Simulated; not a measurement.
**Phonon calculation, with input and output: BaZrO3**

- system: BaZrO3 (Pm-3m, 5 atoms in the cell)
- method: DFT, PBEsol, all-electron LAPW, scalar-relativistic; harmonic phonons by finite displacements, no spin polarisation

The structure derives from an entry of the Crystallography Open Database. Its volume is 1.03 times that of the source entry. It belongs to a series of runs on one base structure; here: volume scaled by 1.030. Figures and captions count atoms from 1; the log counts them from 0 in places.

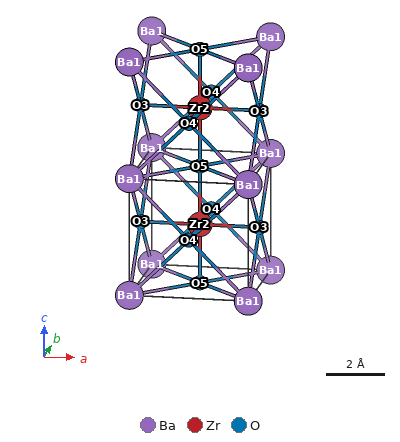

Fig. 1: The input geometry (ball-and-stick view of the cell of the calculation, repeated 1 × 1 × 2, seen slightly off an axis; atoms are numbered from 1 in the order of the input).

Input file:
```yaml
crystal:
  lattice:
    - [4.22200993334, 0.0, 0.0]
    - [0.0, 4.22200993334, 0.0]
    - [0.0, 0.0, 4.22200993334]
  atoms:
    - { symbol: Ba, position: [0.0, 0.0, 0.0] }
    - { symbol: Zr, position: [0.5, 0.5, 0.5] }
    - { symbol: O, position: [0.0, 0.5, 0.5] }
    - { symbol: O, position: [0.5, 0.0, 0.5] }
    - { symbol: O, position: [0.5, 0.5, 0.0] }
kpoints:
  mp_grid: { grid: [4, 4, 4] }
scf:
  occupations: { method: fixed }
hamiltonian:
  xc: pbesol
  pseudopotentials: { kind: all_electron, lapw: { basis_error: 0.001 } }
phonons:
  supercell: [1, 1, 1]
```

Run on 2 threads of Arm Neoverse V1, 24 GiB of memory available, shared host.

Command:
```bash
dft run input.yaml --threads 2 --pin off --max-ram 6144MiB --backend cpu --events-out ev --progress --plain --runs-dir out
```

The program's output:
```
LAPW: plane waves up to 9.756 Å⁻¹, error target 1.0e-3 eV per atom; small_component_spin mean_spin; O in spheres of 0.963 Å, 8 of its electrons in bands, Dirac shells []; Zr in spheres of 1.085 Å, 30 of its electrons in bands, Dirac shells []; Ba in spheres of 1.181 Å, 28 of its electrons in bands, Dirac shells [] (how accurate: hamiltonian.pseudopotentials.lapw.basis_error, Limitations)
Engine: dft, aarch64-unknown-linux-gnu
Pseudopotentials: kind: all_electron
Pseudopotential: Ba, LAPW, valence charge 28, lapw/all_electron/scalar/gaussian/Ba, Koelling and Harmon's equation, gaussian nucleus
Pseudopotential: Zr, LAPW, valence charge 30, lapw/all_electron/scalar/gaussian/Zr, Koelling and Harmon's equation, gaussian nucleus
Pseudopotential: O, LAPW, valence charge 8, lapw/all_electron/scalar/gaussian/O, Koelling and Harmon's equation, gaussian nucleus
Functional definition: PBEsol
  exchange = pbesol_x
  correlation = pbesol_c
davidson cushion auto → on  (no smearing: the cushion is to keep the highest requested band from converging to the state above it; pin scf.eigensolver.cushion to override)
Crystal: 5 atoms, lattice volume = 75.259 Å³
Basis set: ecut = 362.6349776644733 eV, 1189 PW (Γ), exchange–correlation at level 2
Bands: 50, of which v1, the nominal top of the filled ones, is band 41 counted from 1 (40 counted from 0)
Symmetry: 48 space group operations
k-points: 10 of 64
Non-local potential: Ba, projectors of the file, none
Non-local potential: Zr, projectors of the file, none
Non-local potential: O, projectors of the file, none
Initial density: superposition of atomic densities (chi_scale 0.1, normalization cell, long waves kept (reshape's long-wave potential 0.00 eV rms))
Initial wavefunctions: plane waves of lowest kinetic energy (no species holds an atomic orbital)
Functional: x = pbesol(κ = 0.804, μ = 0.12345679012345678), c = pbesol(β = 0.046)
iter 1 solved again at ethr=1.32e-2 eV; its pass at ethr=1.00e-1 eV (dr2=1.08e1 eV) is discarded
SCF iter   1: F=—  HF=-325297.102101 eV  |F-HF|=—  |Δ(HF+E_count)|=         —  Δρ=1.06e-1  dr2=1.08e1  ethr=1.32e-2  ⟨swp⟩=2.1  Hψ=3282  notcnv=0
preconditioner: auto → Resta (q_TF=auto, 2.768 Å⁻¹)  ε∞=3.1  [insulator: Δε(μ)=6.292 eV  Ē_g=18.218 eV  n_scr=26 (ndim 8)  ℏωp=26.4 eV  f_vac=0.000  ε∞_Penn≈3.1]
iter 2 solved again at ethr=3.21e-4 eV; its pass at ethr=1.32e-2 eV (dr2=2.64e-1 eV) is discarded
SCF iter   2: F=—  HF=-325292.719760 eV  |F-HF|=—  |Δ(HF+E_count)|=    4.38e0  Δρ=2.56e-2  dr2=2.64e-1  ethr=3.21e-4  ⟨swp⟩=2.2  Hψ=2750  notcnv=0
SCF iter   3: F=—  HF=-325291.979514 eV  |F-HF|=—  |Δ(HF+E_count)|=   7.40e-1  Δρ=2.46e-2  dr2=6.20e-1  ethr=3.21e-4  ⟨swp⟩=3.2  Hψ=1763  notcnv=0
SCF iter   4: F=—  HF=-325291.915384 eV  |F-HF|=—  |Δ(HF+E_count)|=         —  Δρ=9.47e-3  dr2=8.61e-2  ethr=3.21e-4  ⟨swp⟩=3.3  Hψ=1749  notcnv=0
the basis was enlarged: its passes take 77.7 KiB over the memory plan, 2 of 2 planned eigensolver slots
SCF iter   5: F=—  HF=-325291.881175 eV  |F-HF|=—  |Δ(HF+E_count)|=   3.42e-2  Δρ=4.37e-3  dr2=1.64e-2  ethr=1.05e-4  ⟨swp⟩=3.2  Hψ=1609  notcnv=0  defer=1
SCF iter   6: F=—  HF=-325291.871793 eV  |F-HF|=—  |Δ(HF+E_count)|=   9.38e-3  Δρ=4.61e-4  dr2=1.68e-4  ethr=2.00e-5  ⟨swp⟩=3.1  Hψ=1663  notcnv=0
SCF iter   7: F=—  HF=-325291.871740 eV  |F-HF|=—  |Δ(HF+E_count)|=   5.38e-5  Δρ=1.12e-4  dr2=1.10e-5  ethr=2.05e-7  ⟨swp⟩=3.2  Hψ=1760  notcnv=0
SCF iter   8: F=—  HF=-325291.871749 eV  |F-HF|=—  |Δ(HF+E_count)|=   9.40e-6  Δρ=2.78e-5  dr2=6.64e-7  ethr=1.35e-8  ⟨swp⟩=3.7  Hψ=1719  notcnv=0
SCF iter   9: F=—  HF=-325291.871750 eV  |F-HF|=—  |Δ(HF+E_count)|=   8.16e-7  Δρ=1.02e-5  dr2=1.14e-7  ethr=8.10e-10  ⟨swp⟩=4.0  Hψ=1762  notcnv=0
SCF iter  10: F=—  HF=-325291.871750 eV  |F-HF|=—  |Δ(HF+E_count)|=   2.14e-8  Δρ=1.05e-6  dr2=8.38e-10  ethr=1.39e-10  ⟨swp⟩=3.0  Hψ=1683  notcnv=0
SCF iter  11: F=-325291.871750 eV  HF=-325291.871750 eV  |F-HF|=6.98e-10  |Δ(HF+E_count)|=   1.63e-9  Δρ=6.05e-7  dr2=2.65e-10  ethr=1.75e-11 (applied; sched 1.02e-12)  ⟨swp⟩=3.0  Hψ=1600  notcnv=0
SCF 1 converged in 11 iterations: F = -325291.871750 eV  dr2 = 2.65e-10
Symmetry: 6 space group operations
k-points: 13 of 64 (time reversal used)
Initial density: handed on by an earlier stage of this run
Initial wavefunctions: plane waves of lowest kinetic energy (no species holds an atomic orbital; no wavefunctions were taken with the density)
iter 1 solved again at ethr=1.77e-7 eV; its pass at ethr=1.00e-1 eV (dr2=1.45e-4 eV) is discarded
SCF iter   1: F=—  HF=-325291.871634 eV  |F-HF|=—  |Δ(HF+E_count)|=         —  Δρ=1.82e-4  dr2=6.95e-5  ethr=1.77e-7  ⟨swp⟩=6.6  Hψ=5544  notcnv=0
preconditioner: auto → Resta (q_TF=auto, 2.768 Å⁻¹)  ε∞=3.4  [insulator: Δε(μ)=3.100 eV  Ē_g=17.061 eV  n_scr=26 (ndim 8)  ℏωp=26.4 eV  f_vac=0.049  ε∞_Penn≈3.4]
SCF iter   2: F=—  HF=-325291.871619 eV  |F-HF|=—  |Δ(HF+E_count)|=   1.54e-5  Δρ=1.01e-4  dr2=1.97e-5  ethr=8.48e-8  ⟨swp⟩=3.1  Hψ=2096  notcnv=0  defer=1
iter 3 solved again at ethr=5.93e-10 eV; its pass at ethr=2.41e-8 eV (dr2=4.86e-7 eV) is discarded
SCF iter   3: F=—  HF=-325291.871613 eV  |F-HF|=—  |Δ(HF+E_count)|=   6.07e-6  Δρ=1.92e-5  dr2=4.87e-7  ethr=5.93e-10  ⟨swp⟩=2.2  Hψ=3709  notcnv=0  defer=1
SCF iter   4: F=—  HF=-325291.871613 eV  |F-HF|=—  |Δ(HF+E_count)|=   3.32e-8  Δρ=9.69e-6  dr2=6.87e-8  ethr=5.93e-10  ⟨swp⟩=3.1  Hψ=2270  notcnv=0
SCF iter   5: F=—  HF=-325291.871613 eV  |F-HF|=—  |Δ(HF+E_count)|=   2.17e-8  Δρ=5.14e-6  dr2=1.95e-8  ethr=8.38e-11  ⟨swp⟩=3.1  Hψ=2271  notcnv=0
SCF iter   6: F=—  HF=-325291.871613 eV  |F-HF|=—  |Δ(HF+E_count)|=   4.19e-9  Δρ=1.62e-6  dr2=1.61e-9  ethr=2.38e-11  ⟨swp⟩=3.0  Hψ=2170  notcnv=0
SCF iter   7: F=-325291.871613 eV  HF=-325291.871613 eV  |F-HF|=5.82e-11  |Δ(HF+E_count)|=   1.69e-9  Δρ=4.39e-7  dr2=1.03e-10  ethr=1.75e-11 (applied; sched 1.97e-12)  ⟨swp⟩=2.9  Hψ=2082  notcnv=0
SCF 2 converged in 7 iterations: F = -325291.871613 eV  dr2 = 1.03e-10
iter 1 solved again at ethr=2.31e-7 eV; its pass at ethr=1.00e-1 eV (dr2=1.89e-4 eV) is discarded
SCF iter   1: F=—  HF=-325291.871484 eV  |F-HF|=—  |Δ(HF+E_count)|=         —  Δρ=4.25e-4  dr2=1.22e-4  ethr=2.31e-7  ⟨swp⟩=6.2  Hψ=5496  notcnv=0
preconditioner: auto → Resta (q_TF=auto, 2.768 Å⁻¹)  ε∞=3.4  [insulator: Δε(μ)=3.101 eV  Ē_g=17.061 eV  n_scr=26 (ndim 8)  ℏωp=26.4 eV  f_vac=0.049  ε∞_Penn≈3.4]
SCF iter   2: F=—  HF=-325291.871437 eV  |F-HF|=—  |Δ(HF+E_count)|=   4.71e-5  Δρ=2.10e-4  dr2=2.96e-5  ethr=1.48e-7  ⟨swp⟩=3.0  Hψ=2107  notcnv=0
iter 3 solved again at ethr=1.17e-9 eV; its pass at ethr=3.61e-8 eV (dr2=9.63e-7 eV) is discarded
SCF iter   3: F=—  HF=-325291.871433 eV  |F-HF|=—  |Δ(HF+E_count)|=   4.15e-6  Δρ=4.00e-5  dr2=9.64e-7  ethr=1.17e-9  ⟨swp⟩=2.3  Hψ=3685  notcnv=0  defer=3
SCF iter   4: F=—  HF=-325291.871434 eV  |F-HF|=—  |Δ(HF+E_count)|=   4.12e-7  Δρ=1.37e-5  dr2=1.58e-7  ethr=1.17e-9  ⟨swp⟩=3.2  Hψ=2188  notcnv=0  defer=2
SCF iter   5: F=—  HF=-325291.871433 eV  |F-HF|=—  |Δ(HF+E_count)|=   1.07e-7  Δρ=4.12e-6  dr2=1.29e-8  ethr=1.92e-10  ⟨swp⟩=3.2  Hψ=2247  notcnv=0  defer=1
SCF iter   6: F=—  HF=-325291.871433 eV  |F-HF|=—  |Δ(HF+E_count)|=   2.44e-9  Δρ=1.40e-6  dr2=1.30e-9  ethr=1.82e-11 (applied; sched 1.58e-11)  ⟨swp⟩=3.1  Hψ=2142  notcnv=0
SCF iter   7: F=-325291.871433 eV  HF=-325291.871433 eV  |F-HF|=4.66e-10  |Δ(HF+E_count)|=  4.07e-10  Δρ=3.71e-7  dr2=1.04e-10  ethr=1.72e-11 (applied; sched 1.59e-12)  ⟨swp⟩=2.0  Hψ=2054  notcnv=0
SCF 3 converged in 7 iterations: F = -325291.871433 eV  dr2 = 1.04e-10
Symmetry: 2 space group operations
k-points: 24 of 64 (time reversal used)
iter 1 solved again at ethr=4.08e-7 eV; its pass at ethr=1.00e-1 eV (dr2=3.35e-4 eV) is discarded
SCF iter   1: F=—  HF=-325291.871598 eV  |F-HF|=—  |Δ(HF+E_count)|=         —  Δρ=4.66e-4  dr2=2.59e-4  ethr=4.08e-7  ⟨swp⟩=5.2  Hψ=9973  notcnv=0
SCF iter   2: F=—  HF=-325291.871522 eV  |F-HF|=—  |Δ(HF+E_count)|=   7.59e-5  Δρ=2.58e-4  dr2=7.63e-5  ethr=3.16e-7  ⟨swp⟩=3.0  Hψ=3874  notcnv=0  defer=2
iter 3 solved again at ethr=2.79e-9 eV; its pass at ethr=9.30e-8 eV (dr2=2.28e-6 eV) is discarded
SCF iter   3: F=—  HF=-325291.871502 eV  |F-HF|=—  |Δ(HF+E_count)|=   1.97e-5  Δρ=4.92e-5  dr2=2.29e-6  ethr=2.79e-9  ⟨swp⟩=2.2  Hψ=6723  notcnv=0  defer=5
SCF iter   4: F=—  HF=-325291.871502 eV  |F-HF|=—  |Δ(HF+E_count)|=   1.75e-7  Δρ=1.61e-5  dr2=2.28e-7  ethr=2.79e-9  ⟨swp⟩=3.2  Hψ=4046  notcnv=0  defer=4
SCF iter   5: F=—  HF=-325291.871502 eV  |F-HF|=—  |Δ(HF+E_count)|=   1.34e-7  Δρ=7.19e-6  dr2=3.97e-8  ethr=2.78e-10  ⟨swp⟩=3.1  Hψ=4134  notcnv=0  defer=2
SCF iter   6: F=—  HF=-325291.871502 eV  |F-HF|=—  |Δ(HF+E_count)|=   7.39e-9  Δρ=2.22e-6  dr2=3.42e-9  ethr=4.84e-11  ⟨swp⟩=3.0  Hψ=4144  notcnv=0  defer=1
SCF iter   7: F=—  HF=-325291.871502 eV  |F-HF|=—  |Δ(HF+E_count)|=   3.20e-9  Δρ=8.28e-7  dr2=5.87e-10  ethr=1.79e-11 (applied; sched 4.17e-12)  ⟨swp⟩=3.0  Hψ=3876  notcnv=0  defer=1
SCF iter   8: F=-325291.871502 eV  HF=-325291.871502 eV  |F-HF|=3.49e-10  |Δ(HF+E_count)|=  3.49e-10  Δρ=3.63e-7  dr2=1.00e-10  ethr=1.73e-11 (applied; sched 1.00e-12)  ⟨swp⟩=2.0  Hψ=3793  notcnv=0
SCF 4 converged in 8 iterations: F = -325291.871502 eV  dr2 = 1.00e-10
SCF converged after 11 iterations
Free energy (F): -325291.871750 eV
Harris-Foulkes:  -325291.871750 eV  (|F-HF|=6.98e-10)
Internal energy: -325291.871750 eV  (E = F + TS)
E sigma→0 (E₀):  -325291.871750 eV
Fermi energy:    11.507102 eV
--- Per-component energies (eV) ---
  E_band       = -9181.772840
  E_kinetic    = 342965.157684
  E_xc         = -9040.619140
  E_electrostatic = -659216.410294  (all electrons and nuclei)
  E_smearing   = -0.000000  (= −TS)
  E_closure    = 0.000000  (closes the sum)
  E_atoms      = -325249.401278  (free atoms, spherical and without spin; not in F)
  Σ components = -325291.871750   (vs F -325291.871750, Δ=0.00e0)
  Basis errors (estimates in eV, not in F): energy 5.2e-4 per atom: plane waves 4.8e-4 (2.7e-4 summed), levels above the bands 0.0e0, relativity 7.4e-8, radial functions 4.0e-5, core shells 1.8e-8; eigenvalues (radial functions only) 1.4e-5; not estimated: angular momenta, meshes, grids; target (lapw.basis_error) 1.0e-3; muffin-tin radii O 0.963 Å, Zr 1.085 Å, Ba 1.181 Å
--- Forces (eV/Å), atoms counted from 1 ---
  atom   1  Ba    -0.00000000     0.00000000     0.00000000
  atom   2  Zr    -0.00000000    -0.00000000     0.00000000
  atom   3  O      0.00000000    -0.00000000     0.00000000
  atom   4  O      0.00000000     0.00000000    -0.00000000
  atom   5  O      0.00000000    -0.00000000     0.00000000
  max |Σ_I F_I| component: 4.21e-30 eV/Å
--- Band table (eV; the first three rows and the last of 10) ---
  k-point 0: bands = ["-490.3068", "-490.3068", "-490.3068", "-385.0089", "-298.1375", "-298.1375", "-298.1375", "-223.1795", "-160.3944", "-160.3944", "-160.3944", "-155.5825", "-155.5825", "-155.5825", "-155.5691", "-155.5691", "-69.3219", "-69.3219", "-69.3200", "-69.3200", "-69.3200", "-35.4788", "-13.6725", "-13.6583", "-13.6583", "-13.6583", "-4.7127", "-4.4102", "-4.4102", "1.1923", "1.1923", "1.1923", "10.0320", "10.0320", "10.0320", "10.5243", "10.5243", "10.5243", "11.2889", "11.2889", "11.2889", "14.6076", "14.6076", "14.6076", "16.1131", "16.1131", "17.1087", "18.7617", "18.7617", "19.9451"]
  k-point 1: bands = ["-490.3068", "-490.3068", "-490.3068", "-385.0089", "-298.1375", "-298.1375", "-298.1375", "-223.1795", "-160.3944", "-160.3944", "-160.3944", "-155.5825", "-155.5825", "-155.5825", "-155.5691", "-155.5691", "-69.3219", "-69.3219", "-69.3200", "-69.3200", "-69.3200", "-35.4773", "-13.8750", "-13.6551", "-13.6551", "-13.5420", "-4.7549", "-4.3996", "-4.0197", "1.2259", "1.2259", "1.2852", "9.0560", "9.8567", "9.8567", "10.0867", "10.0867", "10.1785", "10.2460", "11.1372", "11.1372", "14.7730", "15.7796", "15.7796", "16.9445", "16.9880", "18.3040", "18.7598", "19.3218", "20.0799"]
  k-point 2: bands = ["-490.3068", "-490.3068", "-490.3068", "-385.0089", "-298.1375", "-298.1375", "-298.1375", "-223.1795", "-160.3944", "-160.3944", "-160.3944", "-155.5825", "-155.5825", "-155.5825", "-155.5691", "-155.5691", "-69.3219", "-69.3219", "-69.3200", "-69.3200", "-69.3200", "-35.4758", "-13.9997", "-13.6519", "-13.6519", "-13.4978", "-4.8617", "-4.3889", "-3.5188", "1.2602", "1.2602", "1.3769", "7.8958", "9.6276", "9.6276", "9.7387", "9.7889", "9.7889", "9.8852", "11.0506", "11.0506", "14.9665", "17.0544", "17.0544", "17.8683", "18.0789", "18.7364", "18.7783", "19.9404", "19.9404"]
  k-point 9: bands = ["-490.3068", "-490.3068", "-490.3068", "-385.0089", "-298.1375", "-298.1375", "-298.1375", "-223.1795", "-160.3944", "-160.3944", "-160.3944", "-155.5825", "-155.5825", "-155.5825", "-155.5691", "-155.5691", "-69.3219", "-69.3219", "-69.3200", "-69.3200", "-69.3200", "-35.4700", "-13.8704", "-13.8704", "-13.8704", "-13.5520", "-3.5366", "-3.5366", "-3.5366", "0.7194", "0.7194", "0.7194", "7.8440", "7.8440", "7.9944", "9.0011", "9.0011", "9.0011", "11.5071", "11.5071", "11.5071", "17.4086", "17.4086", "17.4086", "18.3122", "18.3122", "18.3122", "20.6357", "20.6357", "21.5393"]
--- Phonons: 3 displaced members + reference (amplitude 0.01 Å, Σ member SCF iterations 22) ---
  symmetry images taken by strict's conditions (phonons.symmetry_images: auto; settled by no image being taken that strict refuses)
  ASR residual: 2.142e-3 → 0.000e0 eV/Å²; symmetrization residual: 1.983e-3 eV/Å²
  largest component of a force at the reference: 6.6e-30 eV/Å
  ASR residual per site (eV/Å²): 2.15e-4 2.14e-3 1.95e-3 1.95e-3 1.95e-3
  Γ frequencies (cm⁻¹): 0.00 0.00 0.00 65.93 65.93 65.93 168.54 168.54 168.54 171.41 171.41 171.41 463.35 463.35 463.35
  density of states and harmonic sums: on the 15×15×15 q-mesh, interpolated from the force constants of a 1×1×1 supercell (no non-analytic term)
  largest difference from the sums on the solved wave vectors: F 4.15e-1 eV, S 6.74e-4 and C_V 2.58e-4 eV/K
  zero-point energy: 0.185385 eV/cell   skipped modes (ω ≤ 0): 3   left out of the sums: 5.93e-5 of the cell's modes: C_V's classical limit lies that fraction below 3 k_B per atom; for a crystal, a wire or a layer, F and S can be off by more, and a phonons.interpolated_qmesh denser along its periods is the remedy for the sampling
```

Summary:

```tsv
quantity	value
outcome	converged
space group (tolerance 0.01 Å)	Pm-3m (221)
electrons in bands (core shells apart)	82
free energy	−325291.8717 eV
Fermi energy	11.507 eV
gap on the k-point mesh	3.10 eV
largest force (length of the vector)	under 0.001 eV/Å
wall time	86 s (CPU time 2.8 min)
peak memory	0.49 GiB
```
